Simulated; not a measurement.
## Run report: MnSe, elastic-constant calculation (part 1 of 2)

The run: elastic-constant calculation of MnSe (2 atoms in the cell). Method and program: DFT, PBEsol, PAW with the program's default frozen-core files, scalar-relativistic; elastic constants from stresses of strained cells, spin-polarised.

The structure derives from an entry of the Crystallography Open Database. It belongs to a series of runs on one base structure; here: at 2 GPa, PAW files. Figures and captions count atoms from 1; the log counts them from 0 in places.

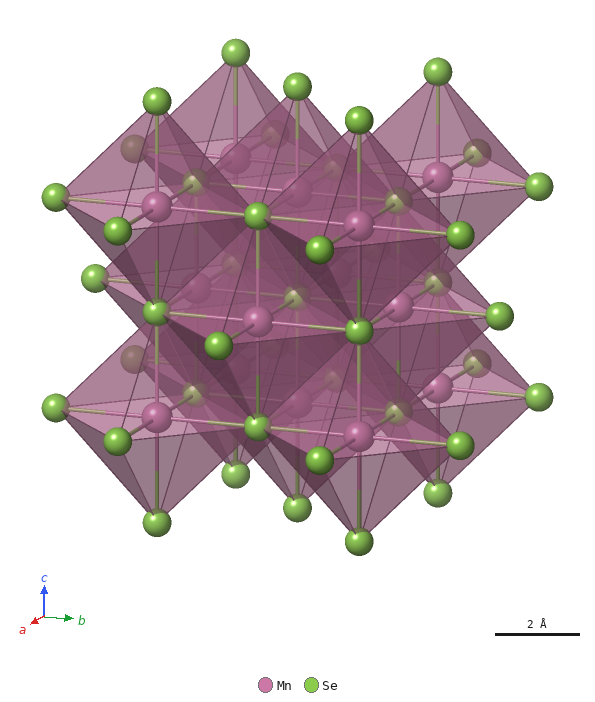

*The input geometry (polyhedral view of the cell 4 times as large as that of the calculation, set on its symmetry axes, seen slightly off an axis; polyhedra are completed across the faces of the cell). An atom can appear more than once, as a periodic image.*

Results in brief:

```json
{"quantity": "outcome", "value": "converged"}
{"quantity": "space group (tolerance 0.01 Å)", "value": "Fm-3m (225)"}
{"quantity": "electrons treated", "value": "31"}
{"quantity": "free energy", "value": "−9293.4461 eV"}
{"quantity": "Fermi energy", "value": "13.350 eV"}
{"quantity": "net moment of the cell", "value": "4.26 μB"}
{"quantity": "integrated absolute moment", "value": "4.26 μB"}
{"quantity": "pressure", "value": "2.00 GPa"}
{"quantity": "largest force (length of the vector)", "value": "under 0.001 eV/Å"}
{"quantity": "hardware", "value": "2 threads of Arm Neoverse V2, 24 GiB of memory available, shared host"}
{"quantity": "wall time", "value": "56 s (CPU time 1.8 min)"}
{"quantity": "peak memory", "value": "0.76 GiB"}
```

The input:
```yaml
crystal:
  lattice:
    - [0.0, 2.59387450133, 2.59387450133]
    - [2.59387450133, 0.0, 2.59387450133]
    - [2.59387450133, 2.59387450133, 0.0]
  atoms:
    - { symbol: Mn, position: [0.0, 0.0, 0.0], spin: 3.9 }
    - { symbol: Se, position: [0.5, 0.5, 0.5] }
magnetization:
  spin_polarized: true
kpoints:
  mp_grid: { grid: [14, 14, 14] }
scf:
  occupations: { method: fermi_dirac, width: 0.1 }
hamiltonian:
  xc: pbesol
  pseudopotentials: { kind: paw }
elastic:
  mode: relaxed_ion
  stencil: two_point
  amplitude: 0.003
```

Run as:
```bash
dft run input.yaml --threads 2 --pin off --max-ram 6144MiB --backend cpu --events-out ev --progress --plain --runs-dir out
```

Output:
```
Engine: dft, aarch64-unknown-linux-gnu
Pseudopotentials: kind: paw
Pseudopotential: Mn, paw, valence charge 15, recommended cutoff 420 eV (normal), Mn.paw
Pseudopotential: Se, paw, valence charge 16, recommended cutoff 420 eV (normal), Se.paw
Functional definition: PBEsol
  exchange = pbesol_x
  correlation = pbesol_c
Crystal: 2 atoms, lattice volume = 34.904 Å³
Basis set: ecut = 420 eV, 701 PW (Γ), exchange–correlation on 50×50×50 points (8 copies of the dense FFT grid, shifted against one another)
Bands: 22, of which v1, the nominal top of the filled ones, is band 16 counted from 1 (15 counted from 0)
Symmetry: 48 space group operations
Space group: Fm-3m (ITA 225), of the structure as read, at distance tolerance 3.3e-5 Å
Magnetic group: BNS 225.116 (UNI 1618), of the structure as read, at distance tolerance 3.3e-5 Å
k-points: 104 of 2744
Non-local potential: Mn, projectors of the file, l = 0: 3, l = 1: 2, l = 2: 3, l = 3: 1
Non-local potential: Se, projectors of the file, l = 0: 2, l = 1: 2, l = 2: 3, l = 3: 1
PAW form: soft (Blöchl's): semilocal exchange-correlation on the pseudo side does not see the compensation charge
PAW frozen core: Mn, regenerated for the run's functional, and the local potential with it (the file was generated under x = pbe(κ = 0.804, μ = 0.2195149727645171), c = pbe(β = 0.06672455060314922))
PAW frozen core: Se, regenerated for the run's functional, and the local potential with it (the file was generated under x = pbe(κ = 0.804, μ = 0.2195149727645171), c = pbe(β = 0.06672455060314922))
PAW one-centre angular grid: Mn, 590 points (default); XC on 64 Gauss nodes
PAW one-centre angular grid: Se, 590 points (default); XC on 64 Gauss nodes
Initial density: superposition of atomic densities (chi_scale 0.1, normalization cell, long waves kept (reshape's long-wave potential 0.00 eV rms))
Starting moments: Σ|m| = 3.9 μB on 1 of 2 sites
Initial wavefunctions: pseudopotential atomic-orbital guess
Functional: x = pbesol(κ = 0.804, μ = 0.12345679012345678), c = pbesol(β = 0.046)
SCF 1 converged in 11 iterations: F = -9293.446094 eV  dr2 = 8.87e-11
  greatest PAW one-centre occupation: 1.003 electrons in one spin orbital (limit 2), on the Mn atom at site 0 (counted from 0), in its partial waves of l = 1
a single point of the input's cell can leave the moments in the input for a lower state (scf.lower_state_search): this run first made a single point of its cell. This run's own SCFs start from the density of the state that the single point found, with the moments in the input. The single point stayed on the moments in the input.
Initial density: read from a saved state, or passed on in memory by an earlier SCF of this step, an earlier step, the calling program or the single point that the run made first
Stability of the state it starts from, as read at its close in the collinear treatment: not read negative (Ritz values of 1 − χ₀K, real part plus size of imaginary part, from 0.98 to 1.0, by its mixing steps under the symmetry group of the SCF that read it); its run was given moments
Starting moments: Σ|m| = 3.9 μB on 1 of 2 sites; this step starts from the density that it was given
iter 1 solved again at ethr=5.09e-9 eV; its pass at ethr=3.10e-3 eV (dr2=1.58e-6 eV) is discarded
SCF iter   1: F=—  HF=-9293.446094 eV  |F-HF|=—  |Δ(HF+E_count)|=         —  Δρ=4.17e-7 (↑3.29e-7 ↓4.17e-7)  dr2=1.19e-10  dr2_m=3.26e-12  M=4.260 μB ∫|m|=4.265 μB  β_m=0.65  ethr=5.09e-9  ⟨swp⟩=3.0  Hψ=32792  notcnv=0
preconditioner: auto → none  [metal: Δε(μ)=0.011 eV  Ē_g=9.920 eV  σ=0.100 eV  W_gap=0.03  n_scr=8 (ndim 8)  ℏωp=22.7 eV  f_vac=0.000  D(μ)=1.24/eV (n_scr^D=14)]
SCF iter   2: F=—  HF=-9293.446094 eV  |F-HF|=—  |Δ(HF+E_count)|=  6.37e-11  Δρ=4.58e-7 (↑4.58e-7 ↓1.62e-7)  dr2=7.16e-11  dr2_m=1.18e-11  M=4.260 μB ∫|m|=4.265 μB  β_m=0.45  ethr=3.84e-13 (applied; sched 1.00e-12)  ⟨swp⟩=2.6  Hψ=8637  notcnv=0
SCF iter   3: F=—  HF=-9293.446094 eV  |F-HF|=—  |Δ(HF+E_count)|=  7.28e-12  Δρ=1.18e-7 (↑9.03e-8 ↓1.18e-7)  dr2=7.90e-12  dr2_m=2.55e-13  M=4.260 μB ∫|m|=4.265 μB  β_m=0.50  ethr=2.31e-13 (applied; sched 1.00e-12)  ⟨swp⟩=2.0  Hψ=7185  notcnv=0
SCF iter   4: F=—  HF=-9293.446094 eV  |F-HF|=—  |Δ(HF+E_count)|=  7.28e-12  Δρ=4.56e-8 (↑3.41e-8 ↓4.56e-8)  dr2=6.05e-13  dr2_m=2.27e-13  M=4.260 μB ∫|m|=4.265 μB  β_m=0.62  ethr=2.55e-14 (applied; sched 1.00e-12)  ⟨swp⟩=1.5  Hψ=4976  notcnv=0
SCF iter   5: F=—  HF=-9293.446094 eV  |F-HF|=—  |Δ(HF+E_count)|=  1.82e-12  Δρ=2.87e-8 (↑1.75e-8 ↓2.87e-8)  dr2=1.16e-13  dr2_m=1.42e-13  M=4.260 μB ∫|m|=4.265 μB  β_m=0.81  ethr=1.95e-15 (applied; sched 1.00e-12)  ⟨swp⟩=2.3  Hψ=6997  notcnv=0
SCF iter   6: F=—  HF=-9293.446094 eV  |F-HF|=—  |Δ(HF+E_count)|=  1.82e-12  Δρ=1.66e-8 (↑1.43e-8 ↓1.66e-8)  dr2=7.25e-14  dr2_m=6.35e-14  M=4.260 μB ∫|m|=4.265 μB  β_m=0.85  ethr=3.76e-16 (applied; sched 1.00e-12)  ⟨swp⟩=2.0  Hψ=7340  notcnv=0
SCF iter   7: F=-9293.446094 eV  HF=-9293.446094 eV  |F-HF|=0.00e0  |Δ(HF+E_count)|=    0.00e0  Δρ=5.93e-9 (↑3.26e-9 ↓5.93e-9)  dr2=6.13e-15  dr2_m=5.36e-15  M=4.260 μB ∫|m|=4.265 μB  ethr=1.00e-12  ⟨swp⟩=2.1  Hψ=14131  notcnv=0
SCF 2 converged in 7 iterations: F = -9293.446094 eV  dr2 = 6.13e-15
Crystal: 2 atoms, lattice volume = 34.799 Å³
Basis set: ecut = 420 eV, 661 PW (Γ), exchange–correlation on 50×50×50 points (8 copies of the dense FFT grid, shifted against one another)
Symmetry: 16 space group operations
k-points: 244 of 2744
Initial density: handed on by an earlier stage of this run
Initial wavefunctions: those handed on with the density
iter 1 solved again at ethr=4.36e-7 eV; its pass at ethr=3.10e-3 eV (dr2=1.35e-4 eV) is discarded
SCF iter   1: F=—  HF=-9293.444646 eV  |F-HF|=—  |Δ(HF+E_count)|=         —  Δρ=6.65e-4 (↑3.01e-4 ↓6.65e-4)  dr2=1.49e-4  dr2_m=6.17e-5  M=4.251 μB ∫|m|=4.256 μB  β_m=0.30  ethr=4.36e-7  ⟨swp⟩=2.1  Hψ=53916  notcnv=0  defer=4
preconditioner: auto → Kerker (q_TF=auto, 2.676 Å⁻¹)  [metal: Δε(μ)=0.007 eV  Ē_g=9.937 eV  σ=0.100 eV  W_gap=0.02  n_scr=14 (ndim 8)  ℏωp=22.7 eV  f_vac=0.000  D(μ)=1.26/eV (n_scr^D=14)]
spin=Collinear: Kerker preconditioning applied to the charge; magnetization (m = ρ↑ − ρ↓) channel mixes plain (no charge-response kernel on spin).
SCF iter   2: F=—  HF=-9293.444634 eV  |F-HF|=—  |Δ(HF+E_count)|=   1.12e-5  Δρ=4.06e-4 (↑3.37e-4 ↓4.06e-4)  dr2=4.28e-5  dr2_m=3.77e-5  M=4.251 μB ∫|m|=4.256 μB  β_m=0.56  ethr=4.36e-7  ⟨swp⟩=1.5  Hψ=11212  notcnv=0  defer=4
SCF iter   3: F=—  HF=-9293.444634 eV  |F-HF|=—  |Δ(HF+E_count)|=   2.53e-8  Δρ=1.81e-4 (↑7.06e-5 ↓1.81e-4)  dr2=1.64e-5  dr2_m=3.41e-6  M=4.250 μB ∫|m|=4.255 μB  β_m=0.57  ethr=1.38e-7  ⟨swp⟩=2.5  Hψ=15479  notcnv=0  defer=4
SCF iter   4: F=—  HF=-9293.444627 eV  |F-HF|=—  |Δ(HF+E_count)|=   7.07e-6  Δρ=2.76e-5 (↑2.27e-5 ↓2.76e-5)  dr2=5.12e-7  dr2_m=9.26e-9  M=4.250 μB ∫|m|=4.255 μB  β_m=0.78  ethr=5.30e-8  ⟨swp⟩=1.6  Hψ=12381  notcnv=0  defer=4
SCF iter   5: F=—  HF=-9293.444627 eV  |F-HF|=—  |Δ(HF+E_count)|=  4.78e-10  Δρ=5.74e-6 (↑5.74e-6 ↓3.97e-6)  dr2=2.92e-8  dr2_m=1.20e-9  M=4.250 μB ∫|m|=4.255 μB  β_m=0.89  ethr=1.65e-9  ⟨swp⟩=2.1  Hψ=14689  notcnv=0  defer=4
SCF iter   6: F=—  HF=-9293.444627 eV  |F-HF|=—  |Δ(HF+E_count)|=   2.32e-9  Δρ=2.27e-6 (↑2.19e-6 ↓2.27e-6)  dr2=7.80e-9  dr2_m=3.31e-11  M=4.250 μB ∫|m|=4.255 μB  β_m=0.92  ethr=9.42e-11  ⟨swp⟩=2.6  Hψ=17493  notcnv=0  defer=4
SCF iter   7: F=—  HF=-9293.444627 eV  |F-HF|=—  |Δ(HF+E_count)|=   1.18e-9  Δρ=1.10e-6 (↑1.10e-6 ↓4.86e-7)  dr2=6.69e-10  dr2_m=7.54e-11  M=4.250 μB ∫|m|=4.255 μB  β_m=0.81  ethr=2.52e-11  ⟨swp⟩=2.1  Hψ=16389  notcnv=0  defer=4
SCF iter   8: F=—  HF=-9293.444627 eV  |F-HF|=—  |Δ(HF+E_count)|=  4.13e-10  Δρ=3.39e-7 (↑3.24e-7 ↓3.39e-7)  dr2=1.30e-10  dr2_m=1.53e-12  M=4.250 μB ∫|m|=4.255 μB  β_m=0.91  ethr=2.16e-12  ⟨swp⟩=2.0  Hψ=17149  notcnv=0  defer=4
SCF iter   9: F=—  HF=-9293.444627 eV  |F-HF|=—  |Δ(HF+E_count)|=  1.09e-11  Δρ=8.36e-8 (↑8.36e-8 ↓5.79e-8)  dr2=3.42e-12  dr2_m=7.19e-13  M=4.250 μB ∫|m|=4.255 μB  β_m=0.95  ethr=4.20e-13 (applied; sched 1.00e-12)  ⟨swp⟩=1.6  Hψ=12343  notcnv=0  defer=37
SCF iter  10: F=—  HF=-9293.444627 eV  |F-HF|=—  |Δ(HF+E_count)|=  1.27e-11  Δρ=2.56e-8 (↑1.14e-8 ↓2.56e-8)  dr2=2.98e-13  dr2_m=3.70e-14  M=4.250 μB ∫|m|=4.255 μB  β_m=0.98  ethr=1.10e-14 (applied; sched 1.00e-12)  ⟨swp⟩=2.4  Hψ=17580  notcnv=0  defer=48
SCF iter  11: F=-9293.444627 eV  HF=-9293.444627 eV  |F-HF|=1.82e-12  |Δ(HF+E_count)|=    0.00e0  Δρ=3.17e-9 (↑1.62e-9 ↓3.17e-9)  dr2=6.95e-15  dr2_m=5.80e-16  M=4.250 μB ∫|m|=4.255 μB  ethr=1.00e-12  ⟨swp⟩=3.3  Hψ=28881  notcnv=0
SCF 3 converged in 11 iterations: F = -9293.444627 eV  dr2 = 6.95e-15
Crystal: 2 atoms, lattice volume = 35.009 Å³
iter 1 solved again at ethr=2.63e-9 eV; its pass at ethr=3.10e-3 eV (dr2=8.15e-7 eV) is discarded
```
